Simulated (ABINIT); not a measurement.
# A GW chain in ABINIT: BiTeI (P3m1), part 3 of 3

Wanted: ground state, empty states, screening and self-energy for BiTeI (P3m1).

ABINIT 10.8.3; LDA and many-body steps on it, plane waves. Known limits of the many-body steps: not at the basis limit; no spin-orbit coupling; coarse k mesh.

So far. Step 3 (Bands along the symmetry lines): The gap is 1.079 eV, −0.034 eV from the run before at this level. Step 4 (Empty states on the mesh, 3×3×2 mesh, 126 bands): On this mesh the gap is 1.113 eV.

**5. Screening, 3×3×2 mesh, 116 bands, screening to 108.8 eV**

The RPA dielectric matrix is built and inverted for each q.

This step: RPA screening on LDA, plane waves, norm-conserving pseudopotentials.

Contents of run.abi:

```
acell 3*1.0 Angstrom
rprim 
  4.339000001720 -0.000000000399 0.000000000000
  -2.169500000514 3.757684228710 0.000000000000
  0.000000000000 0.000000000000 6.854000000000
ntypat 3
znucl 83 52 53
natom 3
typat 1 2 3
xred 
  -0.000000000000 -0.000000000000 0.921045105949
  0.666666666667 0.333333333333 0.674954292903
  0.333333333333 0.666666666667 0.223300591148
pp_dirpath "pseudos"
pseudos "Bi.upf, Te.upf, I.upf"
ecut 39
ngkpt 3 3 2
nshiftk 1
shiftk 0 0 0
kptopt 1
chksymbreak 0
istwfk *1
occopt 1
irdwfk 1
optdriver 3
nband 116
ecuteps 4
inclvkb 2
awtr 1
symchi 1
indata_prefix "in"
outdata_prefix "out"
tmpdata_prefix "tmp"
```

Command:

```bash
$ OMP_NUM_THREADS=1 mpirun -n 8 abinit run.abi > log
```

Numbers of over 12 decimals in the logs are rounded to 6 here.

The program printed:

```text
.Version 10.8.3 of ABINIT. v10.8.2 released Aug 2026.

 Symmetries : space group P3 m 1 (#156); Bravais hP (primitive hexag.)
[... echo of the input left out ...]
== DATASET  1 ==================================================================
-   mpi_nproc: 8, omp_nthreads: 1 (-1 if OMP is not activated)

--- !DatasetInfo
iteration_state: {dtset: 1, }
dimensions: {natom: 3, nkpt: 6, mband: 116, nsppol: 1, nspinor: 1, nspden: 1, mpw: 8832, }
cutoff_energies: {ecut:  39.0, pawecutdg:  -1.0, }
electrons: {nelect:   6.40000000E+01, charge:   0.00000000E+00, occopt:   1.00000000E+00, tsmear:   1.00000000E-02, }

 SCREENING: Calculation of the susceptibility and dielectric matrices

 Based on a program developped by R.W. Godby, V. Olevano, G. Onida, and L. Reining.
 Incorporated in ABINIT by V. Olevano, G.-M. Rignanese, and M. Torrent.
.Using double precision arithmetic ; gwpc =  8

[... cell and pseudopotentials left out ...]
--------------------------------------------------------------------------------

 ==== K-mesh for the wavefunctions ====
 Number of points in the irreducible wedge :     6
[... list of points left out ...]
 Together with  6 symmetry operations and time-reversal symmetry
 yields    18 points in the full Brillouin Zone.

 ==== Q-mesh for the screening function ====
 Number of points in the irreducible wedge :     6
[... list of points left out ...]
 Together with  6 symmetry operations and time-reversal symmetry
 yields    18 points in the full Brillouin Zone.

 setmesh: FFT mesh size selected  =    27x   27x   50
          total number of points  =        36450

 vcoul_init : cutoff-mode = AUXILIARY_FUNCTION
 q-points for optical limit:   1
     1)      0.000010    0.000020    0.000030

- screening: taking advantage of time-reversal symmetry
- Maximum band index for partially occupied states nbvw = 32
- Remaining bands to be divided among processors   nbcw = 84
- Number of bands treated by each node ~10

 Number of electrons calculated from density =   64.0000; Expected =   64.0000
 average of density, n =  0.084865
 r_s =    1.4117
 omega_plasma =   28.1009 [eV]

 calculating chi0 at frequencies [eV] :
  1    0.000000E+00    0.000000E+00
  2    0.000000E+00    2.810090E+01

--------------------------------------------------------------------------------
  q-point number  1        q = ( 0.000000, 0.000000, 0.000000) [r.l.u.]
--------------------------------------------------------------------------------
[... chi0 elements left out ...]
 For q-point:  0.000010 0.000020 0.000030
  dielectric constant =  15.6273
  dielectric constant without local fields =  18.8814

  Average fulfillment of the sum rule on Im[epsilon] for q-point    1 :     49.72  [%]
[... wings left out ...]
  q-point number  2        q = ( 0.333333, 0.000000, 0.000000) [r.l.u.]
--------------------------------------------------------------------------------
[... chi0 elements left out ...]
  Average fulfillment of the sum rule on Im[epsilon] for q-point    2 :     54.84  [%]

 [... 4 further q-points ...]
```

The job ended after 73 s (8 MPI ranks of Arm Neoverse N1, shared host; peak memory 2.2 GiB).

This step gave:

```yaml
eps_infinity_with_local_fields_on_this_mesh_along_the_program_s_q_direction: 15.63
the_same_without_local_fields: 18.88
plasma_frequency: 28.10 eV
plane_waves_in_the_screening_matrix: 299
```

Local fields lower ε∞ by 17 %. On a Γ-centred mesh this coarse the value itself is usually too large, while a short band sum pulls it down.

**6. Self-energy, 3×3×2 mesh, 116 bands, screening to 108.8 eV**

The self-energy is evaluated for the states that the input lists, and the levels follow from it, in one-shot runs by the linearised quasiparticle equation.

This step: G0W0 on LDA, plane waves, norm-conserving pseudopotentials.

Edit run.abi of step 5 so:

```diff
@@ -24,8 +24,17 @@
 irdwfk 1
-optdriver 3
+optdriver 4
 nband 116
+gwcalctyp 0
+ecutsigx 39
+symsigma 1
+nkptgw 2
+kptgw 
+  0.0000000000 0.0000000000 0.5000000000
+  0.0000000000 0.0000000000 0.0000000000
+bdgw 
+  30 35
+  30 35
 ecuteps 4
-inclvkb 2
-awtr 1
-symchi 1
+irdscr 1
+ppmodel 1
 indata_prefix "in"
```

The program printed:

```text
.Version 10.8.3 of ABINIT. v10.8.2 released Aug 2026.

 Symmetries : space group P3 m 1 (#156); Bravais hP (primitive hexag.)
[... echo of the input left out ...]
== DATASET  1 ==================================================================
-   mpi_nproc: 8, omp_nthreads: 1 (-1 if OMP is not activated)

--- !DatasetInfo
iteration_state: {dtset: 1, }
dimensions: {natom: 3, nkpt: 6, mband: 116, nsppol: 1, nspinor: 1, nspden: 1, mpw: 8832, }
cutoff_energies: {ecut:  39.0, pawecutdg:  -1.0, }
electrons: {nelect:   6.40000000E+01, charge:   0.00000000E+00, occopt:   1.00000000E+00, tsmear:   1.00000000E-02, }

 SIGMA: Calculation of the GW corrections

 Based on a program developped by R.W. Godby, V. Olevano, G. Onida, and L. Reining.
 Incorporated in ABINIT by V. Olevano, G.-M. Rignanese, and M. Torrent.
.Using double precision arithmetic ; gwpc =  8

[... cell and pseudopotentials left out ...]
--------------------------------------------------------------------------------

 ==== K-mesh for the wavefunctions ====
 Number of points in the irreducible wedge :     6
[... list of points left out ...]
 Together with  6 symmetry operations and time-reversal symmetry
 yields    18 points in the full Brillouin Zone.

 ==== Q-mesh for screening function ====
 Number of points in the irreducible wedge :     6
[... list of points left out ...]
 Together with  6 symmetry operations and time-reversal symmetry
 yields    18 points in the full Brillouin Zone.

 vcoul_init : cutoff-mode = AUXILIARY_FUNCTION
 q-points for optical limit:   1
     1)      0.000010    0.000020    0.000030
 setmesh: FFT mesh size selected  =    40x   40x   75
          total number of points  =       120000

 Number of electrons calculated from density =   64.0000; Expected =   64.0000
 average of density, n =  0.084865
 r_s =    1.4117
 omega_plasma =   28.1009 [eV]

 === KS Band Gaps ===
  >>>> For spin  1
   Minimum direct gap =   1.1126 [eV], located at k-point      :   0.0000  0.0000  0.5000
   Fundamental gap    =   1.1126 [eV], Top of valence bands at :   0.0000  0.0000  0.5000
                                       Bottom of conduction at :   0.0000  0.0000  0.5000
 SIGMA fundamental parameters:
 PLASMON POLE MODEL  1
 number of plane-waves for SigmaX                 8785
 number of plane-waves for SigmaC and W            299
 number of plane-waves for wavefunctions          8785
 number of bands                                   116
 number of independent spin polarizations            1
 number of spinorial components                      1
 number of k-points in IBZ                           6
 number of q-points in IBZ                           6
 number of symmetry operations                       6
 number of k-points in BZ                           18
 number of q-points in BZ                           18
 number of frequencies for dSigma/dE                 9
 frequency step for dSigma/dE [eV]                0.25
 number of omega for Sigma on real axis              0
 max omega for Sigma on real axis  [eV]           0.00
 zcut for avoiding poles [eV]                     0.10

 EPSILON^-1 parameters (SCR file):
 dimension of the eps^-1 matrix on file            299
 dimension of the eps^-1 matrix used               299
 number of plane-waves for wavefunctions          8785
 number of bands                                   116
 number of q-points in IBZ                           6
 number of frequencies                               2
 number of real frequencies                          1
 number of imag frequencies                          1

 matrix elements of self-energy operator (all in [eV])

 Perturbative Calculation

--- !SelfEnergy_ee
iteration_state: {dtset: 1, }
kpoint     : [   0.000,    0.000,    0.500, ]
spin       : 1
KS_gap     :    1.113
QP_gap     :    1.587
Delta_QP_KS:    0.474
data: !SigmaeeData |
     Band     E0 <VxcDFT>   SigX SigC(E0)      Z dSigC/dE  Sig(E)    E-E0       E
       30   4.036 -13.201 -15.295   1.876   0.789  -0.267 -13.374  -0.173   3.863
       31   4.036 -13.201 -15.295   1.876   0.789  -0.267 -13.374  -0.173   3.863
       32   4.650 -13.117 -14.061   1.131   0.794  -0.260 -12.969   0.148   4.798
       33   5.763 -11.988  -8.336  -2.879   0.805  -0.243 -11.366   0.622   6.385
       34   6.473 -12.278  -8.579  -2.821   0.800  -0.250 -11.575   0.703   7.176
       35   6.473 -12.278  -8.579  -2.821   0.800  -0.250 -11.575   0.703   7.176

--- !SelfEnergy_ee
iteration_state: {dtset: 1, }
kpoint     : [   0.000,    0.000,    0.000, ]
spin       : 1
KS_gap     :    2.320
QP_gap     :    2.768
Delta_QP_KS:    0.448
data: !SigmaeeData |
     Band     E0 <VxcDFT>   SigX SigC(E0)      Z dSigC/dE  Sig(E)    E-E0       E
       30   3.813 -13.053 -15.018   1.840   0.788  -0.269 -13.152  -0.099   3.714
       31   3.813 -13.053 -15.018   1.840   0.788  -0.269 -13.152  -0.099   3.714
       32   3.891 -12.816 -14.116   1.461   0.791  -0.264 -12.688   0.128   4.019
       33   6.211 -11.991  -8.406  -2.865   0.800  -0.251 -11.415   0.576   6.787
       34   6.761 -12.608  -8.877  -2.852   0.798  -0.253 -11.907   0.702   7.463
       35   6.761 -12.608  -8.877  -2.852   0.798  -0.253 -11.907   0.702   7.463

== END DATASET(S) ==============================================================
================================================================================

 -outvars: echo values of variables after computation  --------
           etotal      0.0000000000E+00
            nband         116
             nkpt           6
          spgroup         156
 [... the other variables as echoed above ...]

 Calculation completed.
```

Wall time 18 s (8 MPI ranks); peak memory 1.6 GiB; 2.4 min of CPU time.

This step gave:

| Property | Result |
| --- | --- |
| G0W0 gap on the points computed | 1.587 eV |
| starting gap on the mesh | 1.113 eV |
| k of the valence top | 0, 0, 0.5 |
| k of the conduction bottom | 0, 0, 0.5 |
| Z at the valence top | 0.794 |
| Z at the conduction bottom | 0.805 |
| least direct G0W0 gap on the computed points | 1.587 eV |

The gap on the mesh goes from 1.11 eV to 1.59 eV, a correction of +0.47 eV.

Limits: finite bands, cutoff and mesh; no spin-orbit coupling; coarse k mesh. v1 is the top filled band, c1 the lowest empty one. Levels before and after the correction, in eV, zero at the valence-band top of each column:

|  | conduction bottom | valence top |
| --- | --- | --- |
| Kohn-Sham | 1.11 | 0.00 |
| G0W0 | 1.59 | 0.00 |

|  | level | energy (eV) |
| --- | --- | --- |
| Kohn-Sham | (0 0 0.5) v3-v2 | -0.614 |
| Kohn-Sham | (0 0 0.5) v1 | 0.000 |
| Kohn-Sham | (0 0 0.5) c1 | 1.113 |
| Kohn-Sham | (0 0 0.5) c2-c3 | 1.823 |
| G0W0 | (0 0 0.5) v3-v2 | -0.935 |
| G0W0 | (0 0 0.5) v1 | 0.000 |
| G0W0 | (0 0 0.5) c1 | 1.587 |
| G0W0 | (0 0 0.5) c2-c3 | 2.378 |

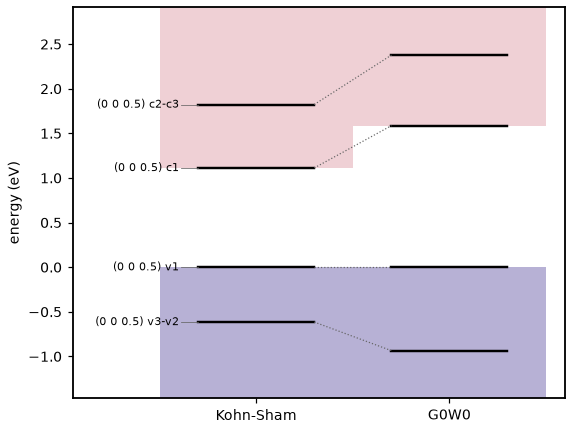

Levels before and after the correction. Shaded: valence and conduction bands.

**7. Where the time went**

Times are wall times on 8 MPI ranks of Arm Neoverse N1, shared host, good to a factor of about two.

| step | time | share | memory (GiB) |
| --- | --- | --- | --- |
| ground state | 2 min | 27 % | 0.89 |
| bands along the symmetry lines | 2.2 min | 30 % | 0.99 |
| empty states on the mesh | 1.7 min | 23 % | 0.76 |
| screening | 73 s | 17 % | 2.2 |
| self-energy | 18 s | 4 % | 1.6 |

**8. Results**

```json
{
 "LDA gap": "1.08 eV, indirect (only 34 meV under the direct gap)",
 "G0W0 gap on the mesh": "1.59 eV",
 "G0W0 gap over the zone (rigid shift)": "1.55 eV",
 "GW settings": "3×3×2 mesh, 116 bands, screening to 108.8 eV, Godby-Needs plasmon pole",
 "known limits": "not at the basis limit; no spin-orbit coupling; coarse k mesh"
}
```

G0W0 moves the gap on the mesh from 1.11 eV to 1.59 eV (+0.47 eV), with Z of 0.79 and 0.81 at the edges. The mesh misses the band edges by 0.03 eV in all; a rigid shift gives 1.55 eV for the zone. Local fields lower the RPA ε∞ on this mesh from 18.88 to 15.63; a Γ-centred mesh this coarse tends to raise both, most where the direct gap is narrow, while a short band sum lowers them. Only 2 of the mesh's irreducible points were corrected, so a valley elsewhere could overtake. Against experiment, by G0W0@LDA: the gap of 1.55 eV lies +1.17 eV from the measured 0.38 eV (kind not stated, quoted 2013). The calculation has static nuclei and no excitons; a measured gap holds zero-point and thermal motion, which mostly lowers it. A miss this large is more than these effects usually give: tightly bound excitons can cover part of it, absorption edges can read low, one-shot GW can overshoot, and the runs shown don't tell these apart. Bands and cutoff are finite, so the gap is not at the basis limit. The miss can reach some tenths of an eV and take either sign; the mesh is an error of its own. In the G0W0 run levels were corrected at 2 k points alone, so a gap called «on the mesh» is the least over those, and an edge elsewhere would be missed. The 3×3×2 mesh is coarse for this cell, which bears on the long-range parts of exchange and screening. Where an edge is built on 6p states of lead, bismuth or thallium, scalar-relativistic gaps usually stand too wide, by a few tenths to over one eV. The many-body steps are scalar-relativistic: spin-orbit coupling is not in them.

[Paths, hosts, dates, memory and timing lines, banners, echoed tables and standing remarks are left out of the program output.]

[Logs are printed without paths, hosts, clocks, repeated set-up lines and the standing remarks that a program may print on its own settings, such as how far it seeks lower states.]

[Runs of the session that timed out or met a known fault of the program may be left out.]

[Hosts, paths, dates, database ids (printed as entryN), source tags and the programs' standing remarks are cut or masked in the printed files.]

[G0W0 gaps are taken among the corrected bands and points alone; a level outside them can change the order at an edge.]

[Where the unnamed code stands beside ABINIT at settings called matched, ABINIT's density can come from a denser mesh and the files from another edition; pairs whose starting gaps differed by over 0.03 eV were left out, so agreement reads better than it is.]
